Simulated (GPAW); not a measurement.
# AlP: what the settings do to the optical spectrum

Settings are changed, step by step, from a base run on AlP. The cell comes from an older database entry, whose edges can differ from later determinations, mostly by under a per cent.

Method: DFT, LDA, plane-wave PAW (GPAW data sets), scalar-relativistic, RPA, optical limit, in GPAW 26.7.0.

The database entry behind the starting cell differs from later determinations by our own check (0.1 to 0.3 % short, probably kX units), so it need not match the best structure at ambient conditions.

## (1) Set-up

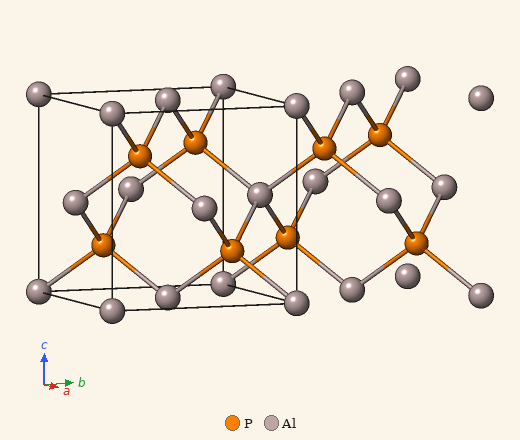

Start, viewed slightly off an axis; phosphorus orange, aluminium light grey. 1×2×1 cells are drawn. This picture shows the conventional cell, with its axes. Bonds to atoms that aren't drawn are left out. Some periodic images of atoms are drawn too.

Coordinates:

```cif
data_structure
_symmetry_space_group_name_H-M 'P 1'
_symmetry_Int_Tables_number 1
_cell_length_a 3.8544
_cell_length_b 3.8544
_cell_length_c 3.8544
_cell_angle_alpha 60.000
_cell_angle_beta 60.000
_cell_angle_gamma 60.000
_cell_volume 40.49
loop_
_atom_site_label
_atom_site_type_symbol
_atom_site_fract_x
_atom_site_fract_y
_atom_site_fract_z
_atom_site_occupancy
P1 P 0.75000 0.75000 0.75000 1
Al2 Al 0.00000 0.00000 0.00000 1
```

## (2) Bands for the response

At the fixed density, many empty bands are solved on the mesh of the response, since the spectrum sums over them.

This step: DFT, LDA, plane-wave PAW (GPAW data sets), scalar-relativistic, bands at fixed density (GPAW 26.7.0).

nscf.py reads:

```python
from ase.dft.bandgap import bandgap
from gpaw import GPAW, FermiDirac

calc = GPAW('gs.gpw').fixed_density(kpts={'size': (11, 11, 11), 'gamma': True}, nbands=42, convergence={'bands': 36},
                                    occupations=FermiDirac(0.001), txt='nscf.txt')
print('gap (eV)', bandgap(calc, output=None)[0])
print('direct gap (eV)', bandgap(calc, direct=True, output=None)[0])
print('top band over the Fermi level (eV)', min(calc.get_eigenvalues(kpt=k)[35] for k in range(len(calc.get_ibz_k_points()))) - calc.get_fermi_level())
calc.write('full.gpw', mode='all')
```

Started as:

```console
$ OMP_NUM_THREADS=1 python nscf.py
```

Numbers of over 12 decimals in the logs are rounded to 6 here.

Log:

```text
Diagonalizing LCAO Hamiltonian
Converting LCAO to pw mode
convergence criteria:
- Maximum integral of absolute [eigenst]ate change: 4e-08 eV^2 / valence electron
maximum number of iterations: 150

SCF iterations
|iter     |      energy | eigst |  dens |
|iter:   1||             | +3.99 |       |
|iter:   2||             | +2.59 |       |
|iter:   3||             | +1.54 |       |
[...]
|iter:  13||             | -6.30 |       |
|iter:  14||             | -6.87 |       |
|iter:  15||             | -7.42c|       |
SCF steps: 15
  __  _  _
 | _ |_)|_||  |
 |__||  | ||/\| - 26.7.0

Versions:
  Python: 3.12.14
  ASE:    3.29.0
  Numpy:  2.5.5
  Scipy:  1.18.1
  Libxc:  7.0.0

Input parameters:
  mode=PW(ecut=500.0),
  convergence={'bands': 36},
  gpts=array([20, 20, 20]),
  kpts=MonkhorstPack(size=(11, 11, 11), gamma=True),
  maxiter=150,
  nbands=42,
  occupations=Occupations(name='fermi-dirac', width=0.001, fixmagmom=False),
  parallel={},
  xc=XC(name='LDA')

--- standard output ---
gap (eV) 1.488804
direct gap (eV) 3.155022
top band over the Fermi level (eV) 38.799985
```

Elapsed: 44 s, on 1 thread of Arm Neoverse V2, shared host; peak memory 0.18 GiB.

Numbers from this step:

```
gap on the k-mesh      : 1.489 eV
direct gap on the mesh : 3.155 eV
```

## (3) Dielectric function, RPA

Local fields let the induced charge screen the field inside the cell, which as a rule lowers ε, most along directions where the density is uneven.

This step: DFT, LDA, plane-wave PAW (GPAW data sets), scalar-relativistic, RPA, optical limit (GPAW 26.7.0).

df.py reads:

```python
from gpaw.response.df import DielectricFunction

df = DielectricFunction('full.gpw', frequencies={'type': 'nonlinear', 'domega0': 0.03, 'omega2': 8},
                        ecut=50,
                        eta=0.15,
                        nbands=36,
                        txt='df.txt')
for direction in ['x']:
    df.get_dielectric_function(xc='RPA', direction=direction, filename=f'df_{direction}.csv')
```

Started as:

```console
$ OMP_NUM_THREADS=1 python df.py
```

Log:

```text
Using integrator: PointIntegrator
NonLinearFrequencyDescriptor(from 0.000 to 54.791 eV, 477 points)
Nonperiodic BCs:  [False False False]
Using integrator: PointIntegrator
NonLinearFrequencyDescriptor(from 0.000 to 54.791 eV, 477 points)
Nonperiodic BCs:  [False False False]

Calculating chi0 body with:
    Ground state adapter containing:
    Number of spins: 1
    Number of kpoints: 1331
    Number of irreducible kpoints: 56
    Number of completely occupied states: 4
    Number of partially occupied states: 4

    Linear response parametrization:
    q_c: [0.0, 0.0, 0.0]
[...]
Calculating chi0 optical extensions with:
    Ground state adapter containing:
    Number of spins: 1
    Number of kpoints: 1331
    Number of irreducible kpoints: 56
    Number of completely occupied states: 4
    Number of partially occupied states: 4

    Linear response parametrization:
    Number of frequency points: 477
    Planewave cutoff: 50.0
    Number of bands: 36
    Number of planewaves: 27
    Broadening (eta): 0.15
Integrating chi0 head and wings.

Symmetries of q_c:
    Direct symmetries (Uq -> q): 24
    Indirect symmetries (TUq -> q): 24
In total 48 allowed symmetries.

56 groups of equivalent kpoints. 95.792637% reduction.

Integral kind: spectral function wings
```

The job ended after 3.7 s (1 thread; peak memory 0.21 GiB).

Read-outs, printed or worked out from the files:

* electronic dielectric constant ε∞, mean over x, y and z (by symmetry where fewer were run): 8.008
* main peak of Im epsilon, first axis: 4.410 eV

Values under the direct gap are tails of Lorentzian lines. Table of Im ε, E ∥ x by photon energy; read off at these points:

| photon energy (eV) | Im ε, E ∥ x |
| --- | --- |
| 0.00 | 0 |
| 0.50 | 0.0470 |
| 1.00 | 0.102 |
| 1.50 | 0.177 |
| 2.00 | 0.297 |
| 2.50 | 0.539 |
| 3.00 | 1.34 |
| 3.50 | 6.67 |
| 4.00 | 16.6 |
| 4.42 | 21.5 |
| 4.50 | 20.1 |
| 5.00 | 14.7 |
| 5.50 | 13.7 |
| 5.56 | 14.1 |
| 6.00 | 7.11 |
| 6.50 | 6.14 |
| 7.00 | 4.53 |
| 7.50 | 4.18 |
| 8.00 | 3.60 |
| 8.50 | 2.41 |
| 9.00 | 2.24 |
| 9.50 | 1.72 |
| 10.00 | 1.67 |
| 10.50 | 1.39 |
| 11.00 | 1.05 |
| 11.50 | 0.782 |
| 12.00 | 0.805 |
| 12.50 | 0.657 |
| 13.00 | 0.481 |
| 13.50 | 0.407 |

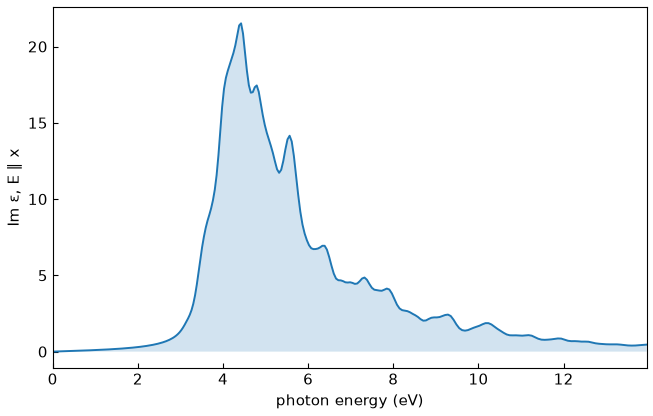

Im ε, E ∥ x, plotted against photon energy.

The Im ε, E ∥ x has its highest peak at 4.42 eV. 

## (4) Scissors of 0.4 eV

The gap is opened by hand; the transitions move up and the static response falls.

df.py: that of step 3 with these lines changed.

```diff
@@ -6,2 +6,3 @@
                         nbands=36,
+                        eshift=0.4,
                         txt='df.txt')
```

Started as:

```console
$ OMP_NUM_THREADS=1 python df.py
```

Log:

```text
Using integrator: PointIntegrator
NonLinearFrequencyDescriptor(from 0.000 to 54.791 eV, 477 points)
Nonperiodic BCs:  [False False False]
Using integrator: PointIntegrator
NonLinearFrequencyDescriptor(from 0.000 to 54.791 eV, 477 points)
Nonperiodic BCs:  [False False False]

Calculating chi0 body with:
    Ground state adapter containing:
    Number of spins: 1
    Number of kpoints: 1331
    Number of irreducible kpoints: 56
    Number of completely occupied states: 4
    Number of partially occupied states: 4

    Linear response parametrization:
    q_c: [0.0, 0.0, 0.0]
[...]
Calculating chi0 optical extensions with:
    Ground state adapter containing:
    Number of spins: 1
    Number of kpoints: 1331
    Number of irreducible kpoints: 56
    Number of completely occupied states: 4
    Number of partially occupied states: 4

    Linear response parametrization:
    Number of frequency points: 477
    Planewave cutoff: 50.0
    Number of bands: 36
    Number of planewaves: 27
    Broadening (eta): 0.15
Integrating chi0 head and wings.

Symmetries of q_c:
    Direct symmetries (Uq -> q): 24
    Indirect symmetries (TUq -> q): 24
In total 48 allowed symmetries.

56 groups of equivalent kpoints. 95.792637% reduction.

Integral kind: spectral function wings
```

It took 3.7 s on 1 thread; peak memory 0.21 GiB.

Read-outs, printed or worked out from the files:

- electronic dielectric constant ε∞, mean over x, y and z (by symmetry where fewer were run): 7.503
- main peak of Im epsilon, first axis: 4.810 eV

The runs together. The Im ε by photon energy; read off at these points:

| photon energy (eV) | base run | scissors of 0.4 eV |
| --- | --- | --- |
| 0.0 | 0 | 0 |
| 1.0 | 0.102 | 0.0776 |
| 2.0 | 0.297 | 0.209 |
| 3.0 | 1.34 | 0.629 |
| 4.0 | 16.6 | 8.19 |
| 4.4 | 21.4 | 16.6 |
| 4.8 | 17.4 | 21.5 |
| 5.0 | 14.7 | 17.7 |
| 5.6 | 13.9 | 12.7 |
| 6.0 | 7.11 | 13.9 |
| 7.0 | 4.53 | 5.18 |
| 8.0 | 3.60 | 4.05 |
| 9.0 | 2.24 | 2.24 |
| 10.0 | 1.67 | 1.46 |
| 11.0 | 1.05 | 1.24 |
| 12.0 | 0.805 | 0.788 |
| 13.0 | 0.481 | 0.652 |

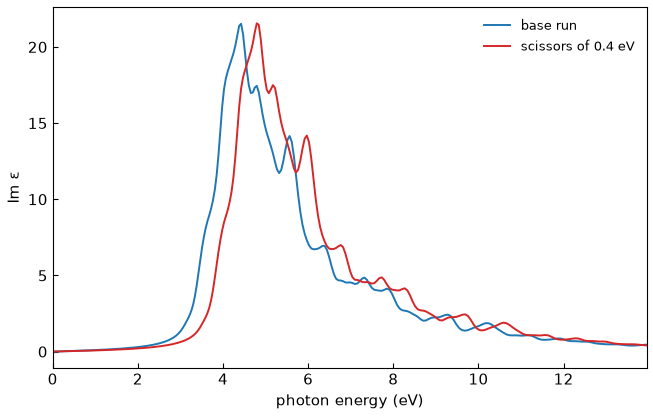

Im ε, plotted against photon energy.

ε∞ goes from 8.01 to 7.50 and the main peak goes from 4.41 to 4.81 eV, at about the same cost with the bands' step included (this step alone took 3.7 s, against 3.7 s).

## (5) Scissors of 0.8 eV

A scissors shift moves all empty bands up rigidly, as a cheap stand-in for the quasiparticle correction.

df.py: that of step 4 with these lines changed.

```diff
@@ -6,3 +6,3 @@
                         nbands=36,
-                        eshift=0.4,
+                        eshift=0.8,
                         txt='df.txt')
```

Started as:

```console
$ OMP_NUM_THREADS=1 python df.py
```

Log:

```text
Using integrator: PointIntegrator
NonLinearFrequencyDescriptor(from 0.000 to 54.791 eV, 477 points)
Nonperiodic BCs:  [False False False]
Using integrator: PointIntegrator
NonLinearFrequencyDescriptor(from 0.000 to 54.791 eV, 477 points)
Nonperiodic BCs:  [False False False]

Calculating chi0 body with:
    Ground state adapter containing:
    Number of spins: 1
    Number of kpoints: 1331
    Number of irreducible kpoints: 56
    Number of completely occupied states: 4
    Number of partially occupied states: 4

    Linear response parametrization:
    q_c: [0.0, 0.0, 0.0]
[...]
Calculating chi0 optical extensions with:
    Ground state adapter containing:
    Number of spins: 1
    Number of kpoints: 1331
    Number of irreducible kpoints: 56
    Number of completely occupied states: 4
    Number of partially occupied states: 4

    Linear response parametrization:
    Number of frequency points: 477
    Planewave cutoff: 50.0
    Number of bands: 36
    Number of planewaves: 27
    Broadening (eta): 0.15
Integrating chi0 head and wings.

Symmetries of q_c:
    Direct symmetries (Uq -> q): 24
    Indirect symmetries (TUq -> q): 24
In total 48 allowed symmetries.

56 groups of equivalent kpoints. 95.792637% reduction.

Integral kind: spectral function wings
```

Elapsed: 3.7 s, on 1 thread; peak memory 0.21 GiB.

This step gave:

* electronic dielectric constant ε∞, mean over x, y and z (by symmetry where fewer were run): 7.072
* main peak of Im epsilon, first axis: 5.209 eV

The runs together. The Im ε by photon energy; read off at these points:

| photon energy (eV) | base run | scissors of 0.8 eV |
| --- | --- | --- |
| 0.0 | 0 | 0 |
| 1.0 | 0.102 | 0.0607 |
| 2.0 | 0.297 | 0.155 |
| 3.0 | 1.34 | 0.389 |
| 4.0 | 16.6 | 2.31 |
| 4.4 | 21.4 | 8.20 |
| 5.0 | 14.7 | 19.2 |
| 5.2 | 12.7 | 21.5 |
| 5.6 | 13.9 | 17.4 |
| 6.0 | 7.11 | 12.8 |
| 7.0 | 4.53 | 6.78 |
| 8.0 | 3.60 | 4.63 |
| 9.0 | 2.24 | 2.77 |
| 10.0 | 1.67 | 2.42 |
| 11.0 | 1.05 | 1.90 |
| 12.0 | 0.805 | 1.09 |
| 13.0 | 0.481 | 0.701 |

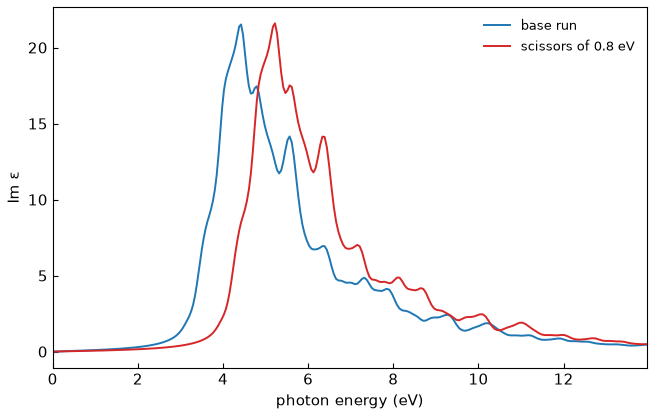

Im ε against photon energy.

ε∞ goes from 8.01 to 7.07 and the main peak goes from 4.41 to 5.21 eV, at about the same cost with the bands' step included (this step alone took 3.7 s, against 3.7 s).

## (6) Scissors of 1.2 eV

df.py: that of step 5 with these lines changed.

```diff
@@ -6,3 +6,3 @@
                         nbands=36,
-                        eshift=0.8,
+                        eshift=1.2,
                         txt='df.txt')
```

Started as:

```console
$ OMP_NUM_THREADS=1 python df.py
```

Log:

```text
Using integrator: PointIntegrator
NonLinearFrequencyDescriptor(from 0.000 to 54.791 eV, 477 points)
Nonperiodic BCs:  [False False False]
Using integrator: PointIntegrator
NonLinearFrequencyDescriptor(from 0.000 to 54.791 eV, 477 points)
Nonperiodic BCs:  [False False False]

Calculating chi0 body with:
    Ground state adapter containing:
    Number of spins: 1
    Number of kpoints: 1331
    Number of irreducible kpoints: 56
    Number of completely occupied states: 4
    Number of partially occupied states: 4

    Linear response parametrization:
    q_c: [0.0, 0.0, 0.0]
[...]
Calculating chi0 optical extensions with:
    Ground state adapter containing:
    Number of spins: 1
    Number of kpoints: 1331
    Number of irreducible kpoints: 56
    Number of completely occupied states: 4
    Number of partially occupied states: 4

    Linear response parametrization:
    Number of frequency points: 477
    Planewave cutoff: 50.0
    Number of bands: 36
    Number of planewaves: 27
    Broadening (eta): 0.15
Integrating chi0 head and wings.

Symmetries of q_c:
    Direct symmetries (Uq -> q): 24
    Indirect symmetries (TUq -> q): 24
In total 48 allowed symmetries.

56 groups of equivalent kpoints. 95.792637% reduction.

Integral kind: spectral function wings
```

The job ended after 3.7 s (1 thread; peak memory 0.21 GiB).

Read-outs, printed or worked out from the files:

- electronic dielectric constant ε∞, mean over x, y and z (by symmetry where fewer were run): 6.696
- main peak of Im epsilon, first axis: 5.608 eV

The runs together. Table of Im ε by photon energy; read off at these points:

| photon energy (eV) | base run | scissors of 1.2 eV |
| --- | --- | --- |
| 0.0 | 0 | 0 |
| 1.0 | 0.102 | 0.0485 |
| 2.0 | 0.297 | 0.119 |
| 3.0 | 1.34 | 0.268 |
| 4.0 | 16.6 | 0.882 |
| 4.4 | 21.4 | 2.32 |
| 5.0 | 14.7 | 10.6 |
| 5.6 | 13.9 | 21.5 |
| 6.0 | 7.11 | 17.4 |
| 7.0 | 4.53 | 9.63 |
| 8.0 | 3.60 | 4.70 |
| 9.0 | 2.24 | 4.14 |
| 10.0 | 1.67 | 2.14 |
| 11.0 | 1.05 | 1.50 |
| 12.0 | 0.805 | 1.10 |
| 13.0 | 0.481 | 0.863 |

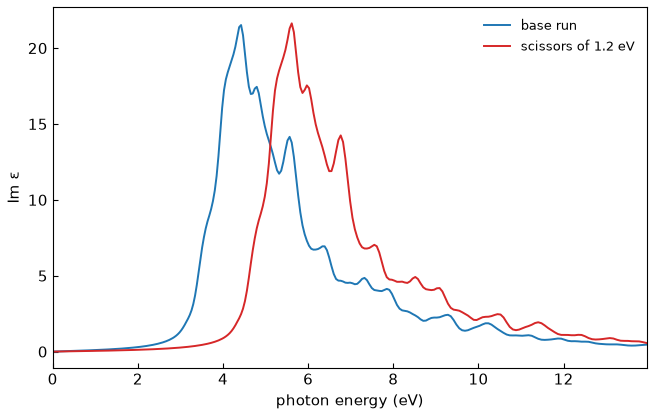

Im ε against photon energy.

ε∞ goes from 8.01 to 6.70 and the main peak goes from 4.41 to 5.61 eV, at about the same cost with the bands' step included (this step alone took 3.7 s, against 3.7 s).

## (7) Scissors of 1.6 eV

df.py: that of step 6 with these lines changed.

```diff
@@ -6,3 +6,3 @@
                         nbands=36,
-                        eshift=1.2,
+                        eshift=1.6,
                         txt='df.txt')
```

Started as:

```console
$ OMP_NUM_THREADS=1 python df.py
```

Log:

```text
Using integrator: PointIntegrator
NonLinearFrequencyDescriptor(from 0.000 to 54.791 eV, 477 points)
Nonperiodic BCs:  [False False False]
Using integrator: PointIntegrator
NonLinearFrequencyDescriptor(from 0.000 to 54.791 eV, 477 points)
Nonperiodic BCs:  [False False False]

Calculating chi0 body with:
    Ground state adapter containing:
    Number of spins: 1
    Number of kpoints: 1331
    Number of irreducible kpoints: 56
    Number of completely occupied states: 4
    Number of partially occupied states: 4

    Linear response parametrization:
    q_c: [0.0, 0.0, 0.0]
[...]
Calculating chi0 optical extensions with:
    Ground state adapter containing:
    Number of spins: 1
    Number of kpoints: 1331
    Number of irreducible kpoints: 56
    Number of completely occupied states: 4
    Number of partially occupied states: 4

    Linear response parametrization:
    Number of frequency points: 477
    Planewave cutoff: 50.0
    Number of bands: 36
    Number of planewaves: 27
    Broadening (eta): 0.15
Integrating chi0 head and wings.

Symmetries of q_c:
    Direct symmetries (Uq -> q): 24
    Indirect symmetries (TUq -> q): 24
In total 48 allowed symmetries.

56 groups of equivalent kpoints. 95.792637% reduction.

Integral kind: spectral function wings
```

It took 3.7 s on 1 thread; peak memory 0.21 GiB.

Numbers from this step:

```
electronic dielectric constant ε∞, mean over x, y and z (by symmetry where fewer were run) : 6.367
main peak of Im epsilon, first axis                                                        : 6.008 eV
```

The runs together. Im ε against photon energy; read off at these points:

| photon energy (eV) | base run | scissors of 1.6 eV |
| --- | --- | --- |
| 0.0 | 0 | 0 |
| 1.0 | 0.102 | 0.0394 |
| 2.0 | 0.297 | 0.0936 |
| 3.0 | 1.34 | 0.196 |
| 4.0 | 16.6 | 0.499 |
| 4.4 | 21.4 | 0.887 |
| 5.0 | 14.7 | 4.73 |
| 5.6 | 13.9 | 16.6 |
| 6.0 | 7.11 | 21.5 |
| 7.0 | 4.53 | 12.4 |
| 8.0 | 3.60 | 6.97 |
| 9.0 | 2.24 | 4.70 |
| 10.0 | 1.67 | 2.64 |
| 11.0 | 1.05 | 2.21 |
| 12.0 | 0.805 | 1.64 |
| 13.0 | 0.481 | 0.886 |

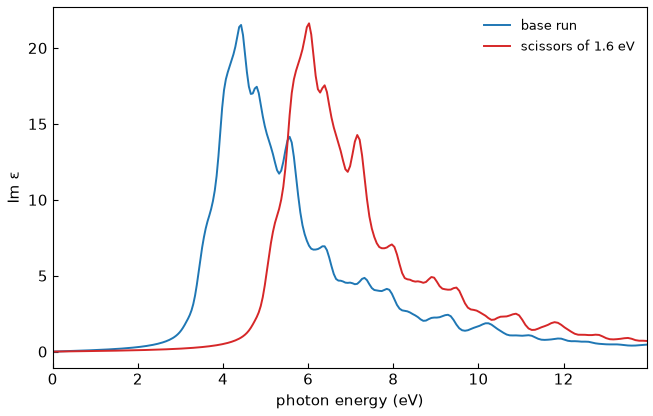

Im ε against photon energy.

ε∞ goes from 8.01 to 6.37 and the main peak goes from 4.41 to 6.01 eV, at about the same cost with the bands' step included (this step alone took 3.7 s, against 3.7 s).

## (8) Scissors of 2 eV

df.py: that of step 7 with these lines changed.

```diff
@@ -6,3 +6,3 @@
                         nbands=36,
-                        eshift=1.6,
+                        eshift=2.0,
                         txt='df.txt')
```

Started as:

```console
$ OMP_NUM_THREADS=1 python df.py
```

Log:

```text
Using integrator: PointIntegrator
NonLinearFrequencyDescriptor(from 0.000 to 54.791 eV, 477 points)
Nonperiodic BCs:  [False False False]
Using integrator: PointIntegrator
NonLinearFrequencyDescriptor(from 0.000 to 54.791 eV, 477 points)
Nonperiodic BCs:  [False False False]

Calculating chi0 body with:
    Ground state adapter containing:
    Number of spins: 1
    Number of kpoints: 1331
    Number of irreducible kpoints: 56
    Number of completely occupied states: 4
    Number of partially occupied states: 4

    Linear response parametrization:
    q_c: [0.0, 0.0, 0.0]
[...]
Calculating chi0 optical extensions with:
    Ground state adapter containing:
    Number of spins: 1
    Number of kpoints: 1331
    Number of irreducible kpoints: 56
    Number of completely occupied states: 4
    Number of partially occupied states: 4

    Linear response parametrization:
    Number of frequency points: 477
    Planewave cutoff: 50.0
    Number of bands: 36
    Number of planewaves: 27
    Broadening (eta): 0.15
Integrating chi0 head and wings.

Symmetries of q_c:
    Direct symmetries (Uq -> q): 24
    Indirect symmetries (TUq -> q): 24
In total 48 allowed symmetries.

56 groups of equivalent kpoints. 95.792637% reduction.

Integral kind: spectral function wings
```

Run time: 3.7 s. Hardware: 1 thread; peak memory 0.21 GiB.

This step gave:

```
electronic dielectric constant ε∞, mean over x, y and z (by symmetry where fewer were run) : 6.074
main peak of Im epsilon, first axis                                                        : 6.411 eV
```

The runs together. Table of Im ε by photon energy; read off at these points:

| photon energy (eV) | base run | scissors of 2 eV |
| --- | --- | --- |
| 0.0 | 0 | 0 |
| 1.0 | 0.102 | 0.0326 |
| 2.0 | 0.297 | 0.0755 |
| 3.0 | 1.34 | 0.150 |
| 4.0 | 16.6 | 0.331 |
| 4.4 | 21.4 | 0.503 |
| 5.0 | 14.7 | 1.37 |
| 5.6 | 13.9 | 8.22 |
| 6.0 | 7.11 | 16.6 |
| 6.4 | 6.88 | 21.5 |
| 7.0 | 4.53 | 14.8 |
| 8.0 | 3.60 | 7.25 |
| 9.0 | 2.24 | 4.62 |
| 10.0 | 1.67 | 3.72 |
| 11.0 | 1.05 | 2.32 |
| 12.0 | 0.805 | 1.73 |
| 13.0 | 0.481 | 1.10 |

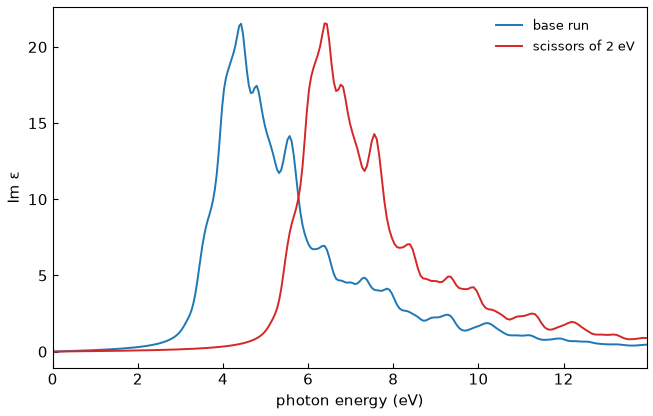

Im ε, plotted against photon energy.

ε∞ goes from 8.01 to 6.07 and the main peak goes from 4.41 to 6.41 eV, at about the same cost with the bands' step included (this step alone took 3.7 s, against 3.7 s).

## (9) Runs side by side

Times include the step that made the bands; memory is that of the last step alone.

Times are for 1 thread of Arm Neoverse V2, shared host. The series side by side:

| no. | run | electronic dielectric constant ε∞, mean over x, y and z (by symmetry where fewer were run) | main peak of Im epsilon, first axis (eV) | time | memory (GiB) |
| --- | --- | --- | --- | --- | --- |
| 1 | dielectric function, RPA | 8.008 | 4.410 | 48 s | 0.21 |
| 2 | scissors of 0.4 eV | 7.503 | 4.810 | 48 s | 0.21 |
| 3 | scissors of 0.8 eV | 7.072 | 5.209 | 48 s | 0.21 |
| 4 | scissors of 1.2 eV | 6.696 | 5.608 | 48 s | 0.21 |
| 5 | scissors of 1.6 eV | 6.367 | 6.008 | 48 s | 0.21 |
| 6 | scissors of 2 eV | 6.074 | 6.411 | 48 s | 0.21 |

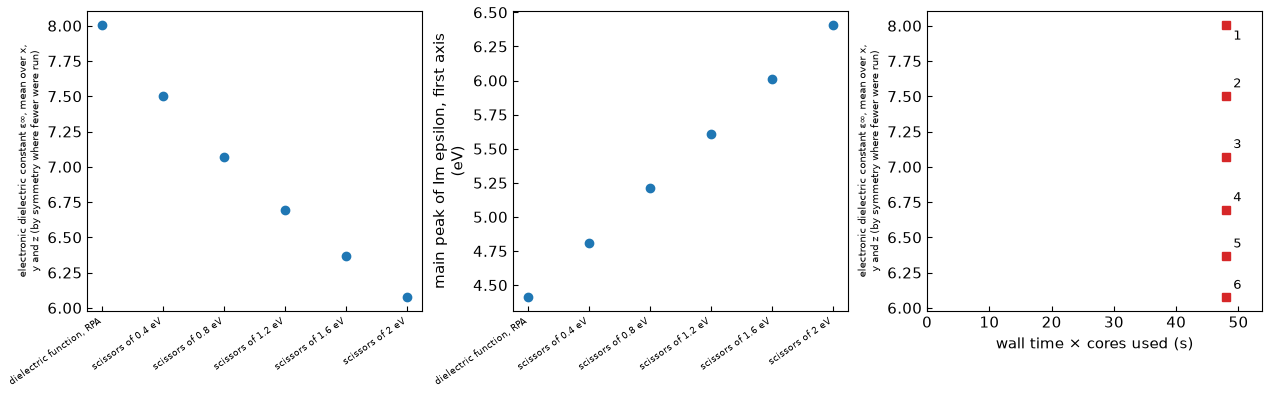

The series as plots; the last panel sets the first result against cost, with the runs numbered as in the table.

## (10) What came out

| Property | Result |
| --- | --- |
| electronic dielectric constant ε∞, mean over x, y and z (by symmetry where fewer were run) (RPA) | 8.01 |
| main peak of Im epsilon, first axis | 4.41 eV |

ε∞ moves most in “scissors of 2 eV” (-24 %), “scissors of 1.6 eV” (-20 %) and “scissors of 1.2 eV” (-16 %). On the mesh the gap is 1.49 eV and the least direct gap 3.16 eV, so on this mesh the band edges lie at different points. Across the runs of step 9 the electronic dielectric constant ε∞, mean over x, y and z (by symmetry where fewer were run) runs from 6.07 (scissors of 2 eV) to 8.01 (dielectric function, RPA). Excitons and phonon-assisted transitions are missing; LDA gaps are as a rule too small, which pulls the onset down and ε∞ up. The sum runs over mesh points, so small or evenly spaced maxima can still be ripples of the mesh.

[Machine, clock and banner lines and Python warnings are left out of the logs.]

[Logs are printed without paths, hosts, clocks, repeated set-up lines and the standing remarks that a program may print on its own settings, such as how far it seeks lower states.]

[Hosts, paths, dates, database ids (printed as entryN), source tags and the programs' standing remarks are cut or masked in the printed files.]
